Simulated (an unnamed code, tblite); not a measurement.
# Trans-NiMe2(CO)2 (C₄H₆NiO₂): which spin state is lowest

Is the singlet the ground state of trans-NiMe2(CO)2 (C₄H₆NiO₂)? Other spin states are computed and compared level by level.

Computed with the unnamed code, Gaussian basis. Level: as each input shows.

The runs, in order: triplet, relaxed (GFN1-xTB, GFN2-xTB, PBE0-D4/def2-TZVP, PBE-D4/def2-TZVP, r2SCAN-D4/def2-TZVP, LC-ωPBE/def2-TZVP, PBE-QIDH/def2-TZVP, PBE+10HF/def2-SVP, PBE+15HF/def2-SVP, PBE+40HF/def2-SVP, HF/STO-3G, CCSD(T)/def2-SVP, MP2/def2-TZVP); broken-symmetry singlet, at the geometry of the singlet (PBE0-D4/def2-TZVP, PBE-D4/def2-TZVP, r2SCAN-D4/def2-TZVP); the singlet's energies come from earlier runs.

1 further run of the same task is left out (set aside as unsound or not needed).

## (1) The structure

The geometry is that of the singlet, from an earlier relaxation (PBE0-D4/def2-SVP).

13 atoms, charge 0, spin multiplicity 1.

Atoms are counted from 1 here; the program's logs count them from 0.

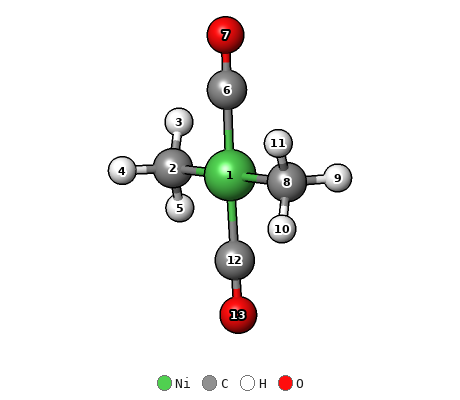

The geometry (nickel green, carbon grey, hydrogen white, oxygen red); atoms are numbered from 1 in the order of the file.

Geometry (Å):

```
Ni    0.0052   -0.0004   -0.0029
C     1.9877   -0.0110    0.0134
H     2.4178    0.8568    0.5360
H     2.3166    0.0293   -1.0397
H     2.4164   -0.9170    0.4671
C     0.0042    1.7693    0.0060
O    -0.0077    2.9046    0.0189
C    -1.9792    0.0090   -0.0295
H    -2.3218    0.0090    1.0198
H    -2.4066   -0.8760   -0.5246
H    -2.3997    0.8987   -0.5221
C    -0.0086   -1.7686    0.0185
O    -0.0242   -2.9038    0.0390
```

Formally the metal is d8. No spin-orbit coupling is included.

## (2) Relaxing the triplet

in.yaml reads:

```yaml
crystal:
  periodic: [false, false, false]
  atoms:
    - {symbol: Ni, position_ang: [0.005225, -0.000422, -0.002898]}
    - {symbol: C, position_ang: [1.987665, -0.010984, 0.013418]}
    - {symbol: H, position_ang: [2.417790, 0.856795, 0.536009]}
    - {symbol: H, position_ang: [2.316553, 0.029300, -1.039729]}
    - {symbol: H, position_ang: [2.416434, -0.916993, 0.467148]}
    - {symbol: C, position_ang: [0.004192, 1.769334, 0.006002]}
    - {symbol: O, position_ang: [-0.007740, 2.904610, 0.018875]}
    - {symbol: C, position_ang: [-1.979196, 0.009047, -0.029500]}
    - {symbol: H, position_ang: [-2.321779, 0.008969, 1.019842]}
    - {symbol: H, position_ang: [-2.406629, -0.876000, -0.524553]}
    - {symbol: H, position_ang: [-2.399735, 0.898726, -0.522135]}
    - {symbol: C, position_ang: [-0.008633, -1.768583, 0.018532]}
    - {symbol: O, position_ang: [-0.024156, -2.903787, 0.038979]}
basis:
  gaussian: {orbitals: def2-SVP}
magnetization: {spin_polarized: true, initial_magnetization: 2}
hamiltonian: {xc: pbe0, dispersion: d4}
scf: {lower_state_search: "off"}
output: {orbitals: {seedname: orbitals}}
relax: {f_tol: 0.02, max_steps: 100}
```

On the command line:

```sh
$ dft run in.yaml --threads 4 --pin off --events-out ev --progress --plain --max-ram 4787MiB
```

The log of the run:

```text
Functional definition: PBE0
  name "PBE0"
  cite "Adamo & Barone, J. Chem. Phys. 110, 6158 (1999) doi:10.1063/1.478522"
  cite "Perdew, Burke & Ernzerhof, Phys. Rev. Lett. 77, 3865 (1996) doi:10.1103/PhysRevLett.77.3865"
  parent pbe
  parameter a = 0.25
  parameter kappa = 0.804
  parameter beta = 0.06672455060314922
  exchange = (1 - a)*pbe_x(kappa = kappa, mu = beta*pi^2/3) + a*exact_x
  correlation = pbe_c(beta = beta)
these checks for a lower state are left out or cut short: stability, starts, cluster_reference, orbital_swaps, neighbouring_geometries, increment
1628 factors; integrals over basis functions are off by at most 3.6e-4 eV
mean field evaluation 1: about -49341.7022 eV, gradient 4.6e1 eV
mean field evaluation 2: about -49329.7999 eV, gradient 6.4e1 eV
mean field evaluation 4: about -49351.5127 eV, gradient 1.3e1 eV
mean field evaluation 8: about -49352.1374 eV, gradient 1.2e0 eV
mean field evaluation 16: about -49352.6468 eV, gradient 3.4e-2 eV
mean field -49352.64680576 eV, -1813.6763176863 hartree, gradient 4.0e-6 eV, S^2 2.014197; 0 other end points of the search recorded, 0 dependent functions left out
the calculation of the forces begins
reference -49352.64683734 eV, -1813.6763188466 hartree; 38, 36 occupied and 107, 109 virtual orbitals, 1628 factors
relax step   1: F+E_penalty+E_count = -49352.91132442 eV  Δ(F+E_penalty+E_count) = +0.000e0 eV  max|allowed force component| = 1.889e0 eV/Å  Δτ_max = 0.0000 Å  (64 SCF iters, accepted)
these checks for a lower state are left out or cut short: stability, starts, cluster_reference, orbital_swaps, neighbouring_geometries, increment
1628 factors; integrals over basis functions are off by at most 3.6e-4 eV
mean field -49352.71538333 eV, -1813.6788378653 hartree, gradient 2.8e-6 eV, S^2 2.015712; 0 other end points of the search recorded, 0 dependent functions left out
the calculation of the forces begins
reference -49352.71541509 eV, -1813.6788390327 hartree; 38, 36 occupied and 107, 109 virtual orbitals, 1628 factors
relax step   2: F+E_penalty+E_count = -49352.97806905 eV  Δ(F+E_penalty+E_count) = -6.674e-2 eV  max|allowed force component| = 4.241e-1 eV/Å  Δτ_max = 0.0303 Å  (48 SCF iters, accepted)
these checks for a lower state are left out or cut short: stability, starts, cluster_reference, orbital_swaps, neighbouring_geometries, increment
1628 factors; integrals over basis functions are off by at most 3.6e-4 eV
mean field evaluation 32: about -49352.7538 eV, gradient 5.5e-1 eV
mean field -49352.75976927 eV, -1813.6804690188 hartree, gradient 5.1e-6 eV, S^2 2.021013; 0 other end points of the search recorded, 0 dependent functions left out
the calculation of the forces begins
reference -49352.75980129 eV, -1813.6804701954 hartree; 38, 36 occupied and 107, 109 virtual orbitals, 1628 factors
relax step   3: F+E_penalty+E_count = -49353.02066744 eV  Δ(F+E_penalty+E_count) = -4.260e-2 eV  max|allowed force component| = 1.232e0 eV/Å  Δτ_max = 0.0330 Å  (49 SCF iters, accepted)
[... from here on, the SCF cycles and remarks between the steps are left out ...]
relax step   4: F+E_penalty+E_count = -49353.38617698 eV  Δ(F+E_penalty+E_count) = -3.655e-1 eV  max|allowed force component| = 2.851e0 eV/Å  Δτ_max = 0.1670 Å  (92 SCF iters, accepted)
relax step   5: F+E_penalty+E_count = -49353.78289777 eV  Δ(F+E_penalty+E_count) = -3.967e-1 eV  max|allowed force component| = 2.013e0 eV/Å  Δτ_max = 0.1908 Å  (47 SCF iters, accepted)
relax step   6: F+E_penalty+E_count = -49354.03226179 eV  Δ(F+E_penalty+E_count) = -2.494e-1 eV  max|allowed force component| = 5.756e-1 eV/Å  Δτ_max = 0.1938 Å  (42 SCF iters, accepted)
relax step   7: F+E_penalty+E_count = -49354.15993315 eV  Δ(F+E_penalty+E_count) = -1.277e-1 eV  max|allowed force component| = 4.256e-1 eV/Å  Δτ_max = 0.1949 Å  (40 SCF iters, accepted)
relax step   8: F+E_penalty+E_count = -49354.24427713 eV  Δ(F+E_penalty+E_count) = -8.434e-2 eV  max|allowed force component| = 3.736e-1 eV/Å  Δτ_max = 0.1922 Å  (38 SCF iters, accepted)
relax step   9: F+E_penalty+E_count = -49354.28895893 eV  Δ(F+E_penalty+E_count) = -4.468e-2 eV  max|allowed force component| = 2.986e-1 eV/Å  Δτ_max = 0.1914 Å  (36 SCF iters, accepted)
relax step  10: F+E_penalty+E_count = -49354.30971623 eV  Δ(F+E_penalty+E_count) = -2.076e-2 eV  max|allowed force component| = 3.131e-1 eV/Å  Δτ_max = 0.1721 Å  (38 SCF iters, accepted)
relax step  11: F+E_penalty+E_count = -49354.32096901 eV  Δ(F+E_penalty+E_count) = -1.125e-2 eV  max|allowed force component| = 3.128e-1 eV/Å  Δτ_max = 0.1950 Å  (40 SCF iters, accepted)
relax step  12: F+E_penalty+E_count = -49354.32934507 eV  Δ(F+E_penalty+E_count) = -8.376e-3 eV  max|allowed force component| = 1.133e-1 eV/Å  Δτ_max = 0.0448 Å  (32 SCF iters, accepted)
relax step  13: F+E_penalty+E_count = -49354.33448104 eV  Δ(F+E_penalty+E_count) = -5.136e-3 eV  max|allowed force component| = 6.934e-2 eV/Å  Δτ_max = 0.1385 Å  (33 SCF iters, accepted)
relax step  14: F+E_penalty+E_count = -49354.31609148 eV  Δ(F+E_penalty+E_count) = +1.839e-2 eV  max|allowed force component| = 6.379e-1 eV/Å  Δτ_max = 0.1951 Å  (40 SCF iters, rejected (line search))
relax step  15: F+E_penalty+E_count = -49354.33878186 eV  Δ(F+E_penalty+E_count) = -4.301e-3 eV  max|allowed force component| = 1.031e-1 eV/Å  Δτ_max = 0.0975 Å  (34 SCF iters, accepted)
relax step  16: F+E_penalty+E_count = -49354.34079837 eV  Δ(F+E_penalty+E_count) = -2.017e-3 eV  max|allowed force component| = 1.971e-1 eV/Å  Δτ_max = 0.0960 Å  (35 SCF iters, accepted)
relax step  17: F+E_penalty+E_count = -49354.34383488 eV  Δ(F+E_penalty+E_count) = -3.037e-3 eV  max|allowed force component| = 1.109e-1 eV/Å  Δτ_max = 0.0338 Å  (31 SCF iters, accepted)
relax step  18: F+E_penalty+E_count = -49354.34787501 eV  Δ(F+E_penalty+E_count) = -4.040e-3 eV  max|allowed force component| = 1.124e-2 eV/Å  Δτ_max = 0.0960 Å  (34 SCF iters, accepted)
relax step  19: F+E_penalty+E_count = -49354.33877208 eV  Δ(F+E_penalty+E_count) = +9.103e-3 eV  max|allowed force component| = 4.414e-1 eV/Å  Δτ_max = 0.1952 Å  (39 SCF iters, rejected (line search))
relax step  20: F+E_penalty+E_count = -49354.34938011 eV  Δ(F+E_penalty+E_count) = -1.505e-3 eV  max|allowed force component| = 1.205e-1 eV/Å  Δτ_max = 0.0964 Å  (34 SCF iters, accepted)
relax step  21: F+E_penalty+E_count = -49354.35065406 eV  Δ(F+E_penalty+E_count) = -1.274e-3 eV  max|allowed force component| = 7.112e-2 eV/Å  Δτ_max = 0.0366 Å  (31 SCF iters, accepted)
relax step  22: F+E_penalty+E_count = -49354.35157736 eV  Δ(F+E_penalty+E_count) = -9.233e-4 eV  max|allowed force component| = 4.003e-2 eV/Å  Δτ_max = 0.0497 Å  (32 SCF iters, accepted)
relax step  23: F+E_penalty+E_count = -49354.35210300 eV  Δ(F+E_penalty+E_count) = -5.256e-4 eV  max|allowed force component| = 3.226e-2 eV/Å  Δτ_max = 0.0523 Å  (34 SCF iters, accepted)
relax step  24: F+E_penalty+E_count = -49354.35225226 eV  Δ(F+E_penalty+E_count) = -1.493e-4 eV  max|allowed force component| = 4.054e-2 eV/Å  Δτ_max = 0.0327 Å  (31 SCF iters, accepted)
relax step  25: F+E_penalty+E_count = -49354.35236395 eV  Δ(F+E_penalty+E_count) = -1.117e-4 eV  max|allowed force component| = 2.322e-2 eV/Å  Δτ_max = 0.0044 Å  (23 SCF iters, accepted)
these checks for a lower state are left out or cut short: stability, starts, cluster_reference, orbital_swaps, neighbouring_geometries, increment
1628 factors; integrals over basis functions are off by at most 5.4e-4 eV
mean field -49354.08528052 eV, -1813.7291806584 hartree, gradient 2.7e-6 eV, S^2 2.019206; 0 other end points of the search recorded, 0 dependent functions left out
the calculation of the forces begins
reference -49354.08531934 eV, -1813.7291820852 hartree; 38, 36 occupied and 107, 109 virtual orbitals, 1628 factors
relax step  26: F+E_penalty+E_count = -49354.35241273 eV  Δ(F+E_penalty+E_count) = -4.877e-5 eV  max|allowed force component| = 1.619e-3 eV/Å  Δτ_max = 0.0062 Å  (25 SCF iters, accepted)
Total energy: -49354.35245155 eV, -1813.7389990129 hartree
Atom 0 at    -0.000130     0.058308     0.753574 Å, force    -0.000015    -0.000412    -0.000057 eV/Å
Atom 1 at     1.646195     0.015767    -0.372265 Å, force     0.001530    -0.000021    -0.001317 eV/Å
Atom 2 at     2.526814     0.110320     0.286300 Å, force    -0.000386    -0.000414     0.000262 eV/Å
Atom 3 at     1.640750     0.850098    -1.089526 Å, force     0.000213     0.000326     0.000611 eV/Å
Atom 4 at     1.711134    -0.932039    -0.927168 Å, force    -0.000798     0.000392     0.000042 eV/Å
Atom 5 at    -0.050692     1.913842     0.817400 Å, force    -0.000041    -0.000961     0.000693 eV/Å
Atom 6 at    -0.081465     3.011313     0.522712 Å, force    -0.000077     0.001424    -0.000622 eV/Å
Atom 7 at    -1.646097    -0.074065    -0.365792 Å, force    -0.001425    -0.000242    -0.001246 eV/Å
Atom 8 at    -2.527673    -0.040855     0.297430 Å, force     0.000426    -0.000056     0.000249 eV/Å
Atom 9 at    -1.654108    -1.019030    -0.929248 Å, force     0.000382     0.000231     0.000209 eV/Å
Atom 10 at    -1.696578     0.765418    -1.075223 Å, force     0.000149    -0.000069     0.000463 eV/Å
Atom 11 at     0.050441    -1.764692     1.102558 Å, force    -0.000015     0.001419     0.000561 eV/Å
Atom 12 at     0.081399    -2.894373     0.979238 Å, force     0.000057    -0.001619     0.000153 eV/Å
Dipole moment:    -0.000113     0.025136     0.297998 e Å
Checks for a lower state left out: stability, starts, cluster_reference, orbital_swaps, neighbouring_geometries, increment
```

It took 3.4 min on 4 threads of Arm Neoverse N1, shared host; peak memory 0.62 GiB.

Along the way: (the energy doesn't fall at every step)

```
step  energy from step 1 (eV)  largest force component (eV/Å)
   1                   0.0000                          1.8894
   2                  -0.0667                          0.4241
   3                  -0.1093                          1.2315
   4                  -0.4749                          2.8506
   5                  -0.8716                          2.0129
   6                  -1.1209                          0.5756
   7                  -1.2486                          0.4256
   8                  -1.3330                          0.3736
   9                  -1.3776                          0.2986
  10                  -1.3984                          0.3131
  11                  -1.4096                          0.3128
  12                  -1.4180                          0.1133
  13                  -1.4232                          0.0693
  14                  -1.4048                          0.6379
  15                  -1.4275                          0.1031
  16                  -1.4295                          0.1971
  17                  -1.4325                          0.1109
  18                  -1.4366                          0.0112
  19                  -1.4274                          0.4414
  20                  -1.4381                          0.1205
  21                  -1.4393                          0.0711
  22                  -1.4403                          0.0400
  23                  -1.4408                          0.0323
  24                  -1.4409                          0.0405
  25                  -1.4410                          0.0232
  26                  -1.4411                          0.0016
```

The force was under the threshold of 0.02 eV/Å already at step 18, but the program went on to step 26.

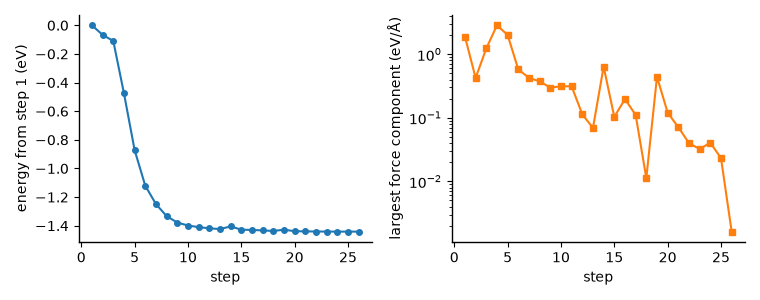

Energy and largest force along the relaxation.

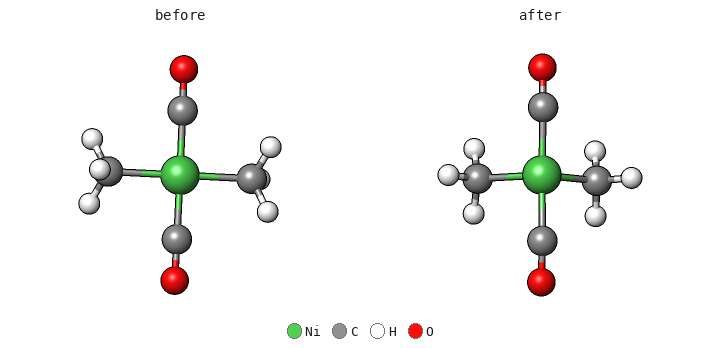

The geometry before (left) and after (right).

Close pairs (by a distance rule), those that changed most:

```
   bond  before (Å)  after (Å)  change (Å)
Ni1–C12       1.768      1.857      +0.088
 Ni1–C6       1.770      1.857      +0.088
 Ni1–C2       1.983      1.995      +0.012
 Ni1–C8       1.985      1.995      +0.010
  C2–H4       1.104      1.100      -0.004
  C2–H3       1.101      1.104      +0.003
  C6–O7       1.135      1.137      +0.001
C12–O13       1.135      1.137      +0.001
```

## (3) Triplet, first pass, PBE0-D4/def2-SVP

start.molden holds the orbitals of an earlier run on this state, given as this run's starting guess.

in.yaml reads:

```yaml
crystal:
  periodic: [false, false, false]
  atoms:
    - {symbol: Ni, position_ang: [-0.000130, 0.058308, 0.753574]}
    - {symbol: C, position_ang: [1.646195, 0.015767, -0.372265]}
    - {symbol: H, position_ang: [2.526814, 0.110320, 0.286300]}
    - {symbol: H, position_ang: [1.640750, 0.850098, -1.089526]}
    - {symbol: H, position_ang: [1.711134, -0.932039, -0.927168]}
    - {symbol: C, position_ang: [-0.050692, 1.913842, 0.817400]}
    - {symbol: O, position_ang: [-0.081465, 3.011313, 0.522712]}
    - {symbol: C, position_ang: [-1.646097, -0.074065, -0.365792]}
    - {symbol: H, position_ang: [-2.527673, -0.040855, 0.297430]}
    - {symbol: H, position_ang: [-1.654108, -1.019030, -0.929248]}
    - {symbol: H, position_ang: [-1.696578, 0.765418, -1.075223]}
    - {symbol: C, position_ang: [0.050441, -1.764692, 1.102558]}
    - {symbol: O, position_ang: [0.081399, -2.894373, 0.979238]}
basis:
  gaussian: {orbitals: def2-SVP, initial_orbitals: start.molden}
magnetization: {spin_polarized: true, initial_magnetization: 2}
hamiltonian: {xc: pbe0, dispersion: d4}
output: {orbitals: {seedname: orbitals}}
```

The command is unchanged.

The log of the run, cut to the lines that bear on the results:

```text
Functional definition: PBE0
  name "PBE0"
  cite "Adamo & Barone, J. Chem. Phys. 110, 6158 (1999) doi:10.1063/1.478522"
  cite "Perdew, Burke & Ernzerhof, Phys. Rev. Lett. 77, 3865 (1996) doi:10.1103/PhysRevLett.77.3865"
  parent pbe
[...]
1488 factors; integrals over basis functions are off by at most 8.6e-4 eV
[...]
mean field -49354.08523888 eV, -1813.7291791284 hartree, gradient 2.1e-5 eV, S^2 2.019206; 3 other end points of the search recorded, 0 dependent functions left out
reference -49354.08527770 eV, -1813.7291805549 hartree; 38, 36 occupied and 107, 109 virtual orbitals, 1488 factors
Total energy: -49354.35240990 eV, -1813.7389974824 hartree
```

It took 12 s on 4 threads of Arm Neoverse N1, shared host; peak memory 0.55 GiB.

HOMO -5.97 eV, LUMO -2.92 eV (over both spins); ⟨S²⟩ 2.019 (pure: 2.00).

## (4) Triplet, GFN1-xTB

Tight binding, by tblite at 300 K electronic temperature and without a spin-polarisation term:

```python
tblite.interface.Calculator('GFN1-xTB', numbers, positions, charge=0, uhf=2).singlepoint()
```

Energy -681.5423 eV.

## (5) Triplet, GFN2-xTB

Tight binding, by tblite at 300 K electronic temperature and without a spin-polarisation term:

```python
tblite.interface.Calculator('GFN2-xTB', numbers, positions, charge=0, uhf=2).singlepoint()
```

Energy -663.5853 eV.

## (6) Triplet, PBE0-D4/def2-TZVP

in.yaml: that of step 3 with these lines changed.

```diff
@@ -17,5 +17,6 @@
 basis:
-  gaussian: {orbitals: def2-SVP, initial_orbitals: start.molden}
+  gaussian: {orbitals: def2-TZVP, initial_orbitals: start.molden}
 magnetization: {spin_polarized: true, initial_magnetization: 2}
 hamiltonian: {xc: pbe0, dispersion: d4}
+scf: {omitted_lower_state_checks: [starts]}
 output: {orbitals: {seedname: orbitals}}
```

The command is unchanged.

The log of the run, cut to the lines that bear on the results:

```text
Functional definition: PBE0
  name "PBE0"
  cite "Adamo & Barone, J. Chem. Phys. 110, 6158 (1999) doi:10.1063/1.478522"
  cite "Perdew, Burke & Ernzerhof, Phys. Rev. Lett. 77, 3865 (1996) doi:10.1103/PhysRevLett.77.3865"
  parent pbe
[...]
1824 factors; their error is unknown
[...]
mean field -49369.46819535 eV, -1814.2944923517 hartree, gradient 3.1e-5 eV, S^2 2.019390; 0 other end points of the search recorded, 0 dependent functions left out
reference -49369.46823038 eV, -1814.2944936389 hartree; 38, 36 occupied and 229, 231 virtual orbitals, 1824 factors
Total energy: -49369.73536258 eV, -1814.3043105663 hartree
Checks for a lower state left out: starts
```

Run time: 24 s. Hardware: 4 threads of Arm Neoverse N1, shared host; peak memory 1.3 GiB.

Report: HOMO -6.10 eV, LUMO -3.01 eV (over both spins); ⟨S²⟩ 2.019 (pure: 2.00).

## (7) Triplet, PBE-D4/def2-TZVP

in.yaml: that of step 6 with these lines changed.

```diff
@@ -19,3 +19,3 @@
 magnetization: {spin_polarized: true, initial_magnetization: 2}
-hamiltonian: {xc: pbe0, dispersion: d4}
+hamiltonian: {xc: pbe, dispersion: d4}
 scf: {omitted_lower_state_checks: [starts]}
```

Launched as before.

The log of the run, cut to the lines that bear on the results:

```text
Functional definition: PBE
  name "PBE"
  cite "Perdew, Burke & Ernzerhof, Phys. Rev. Lett. 77, 3865 (1996) doi:10.1103/PhysRevLett.77.3865"
  parent pbe
[...]
1733 factors; their error is unknown
[...]
mean field -49370.60916109 eV, -1814.3364220694 hartree, gradient 1.8e-5 eV, S^2 2.003366; 0 other end points of the search recorded, 0 dependent functions left out
reference -49370.60920865 eV, -1814.3364238171 hartree; 38, 36 occupied and 229, 231 virtual orbitals, 1733 factors
Total energy: -49370.92144175 eV, -1814.3478981719 hartree
Checks for a lower state left out: starts
```

Wall time 11 s (4 threads of Arm Neoverse N1, shared host).

HOMO -4.90 eV, LUMO -4.25 eV (over both spins); ⟨S²⟩ 2.003 (pure: 2.00).

## (8) Triplet, r2SCAN-D4/def2-TZVP

in.yaml: that of step 7 with these lines changed.

```diff
@@ -19,3 +19,3 @@
 magnetization: {spin_polarized: true, initial_magnetization: 2}
-hamiltonian: {xc: pbe, dispersion: d4}
+hamiltonian: {xc: r2scan, dispersion: d4}
 scf: {omitted_lower_state_checks: [starts]}
```

Same command.

The log of the run, cut to the lines that bear on the results:

```text
Functional definition: r2SCAN
  name "r2SCAN"
  cite "Furness, Kaplan, Ning, Perdew & Sun, J. Phys. Chem. Lett. 11, 8208 (2020) doi:10.1021/acs.jpclett.0c02405"
  cite "Furness, Kaplan, Ning, Perdew & Sun, J. Phys. Chem. Lett. 11, 9248 (2020) doi:10.1021/acs.jpclett.0c03077"
  parent r2scan
[...]
1733 factors; their error is unknown
[...]
mean field -49381.80385363 eV, -1814.7478194322 hartree, gradient 1.3e-5 eV, S^2 2.008512; 0 other end points of the search recorded, 0 dependent functions left out
reference -49381.80386921 eV, -1814.7478200045 hartree; 38, 36 occupied and 229, 231 virtual orbitals, 1733 factors
Total energy: -49381.88490816 eV, -1814.7507981312 hartree
Checks for a lower state left out: starts
```

Wall time 24 s (4 threads of Arm Neoverse N1, shared host); peak memory 0.57 GiB.

HOMO -5.16 eV, LUMO -4.00 eV (over both spins); ⟨S²⟩ 2.009 (pure: 2.00).

## (9) Triplet, LC-ωPBE/def2-TZVP

in.yaml: that of step 8 with these lines changed.

```diff
@@ -19,3 +19,3 @@
 magnetization: {spin_polarized: true, initial_magnetization: 2}
-hamiltonian: {xc: r2scan, dispersion: d4}
+hamiltonian: {xc: {name: LC-wPBE}}
 scf: {omitted_lower_state_checks: [starts]}
```

Launched as before.

The log of the run, cut to the lines that bear on the results:

```text
Functional definition: LC-wPBE
  name "LC-wPBE"
  cite "Vydrov & Scuseria, J. Chem. Phys. 125, 234109 (2006) doi:10.1063/1.2409292"
  cite "Heyd & Scuseria, J. Chem. Phys. 120, 7274 (2004) doi:10.1063/1.1668634"
  cite "Ernzerhof & Perdew, J. Chem. Phys. 109, 3313 (1998) doi:10.1063/1.476928"
  cite "Perdew, Burke & Ernzerhof, Phys. Rev. Lett. 77, 3865 (1996) doi:10.1103/PhysRevLett.77.3865"
  parent pbe
[...]
1733 factors; their error is unknown
491 factors; integrals over basis functions are off by at most 1.5e-5 eV
[...]
mean field -49374.74186032 eV, -1814.4882959646 hartree, gradient 5.1e-5 eV, S^2 2.011467; 0 other end points of the search recorded, 0 dependent functions left out
reference -49374.74186033 eV, -1814.4882959649 hartree; 38, 36 occupied and 229, 231 virtual orbitals, 1733 factors
Total energy: -49374.74186033 eV, -1814.4882959649 hartree
Checks for a lower state left out: starts
```

Run time: 21 s. Hardware: 4 threads of Arm Neoverse N1, shared host; peak memory 0.82 GiB.

From the report: HOMO -8.46 eV, LUMO -0.76 eV (over both spins); ⟨S²⟩ 2.011 (pure: 2.00).

[end of part 1 of 2]
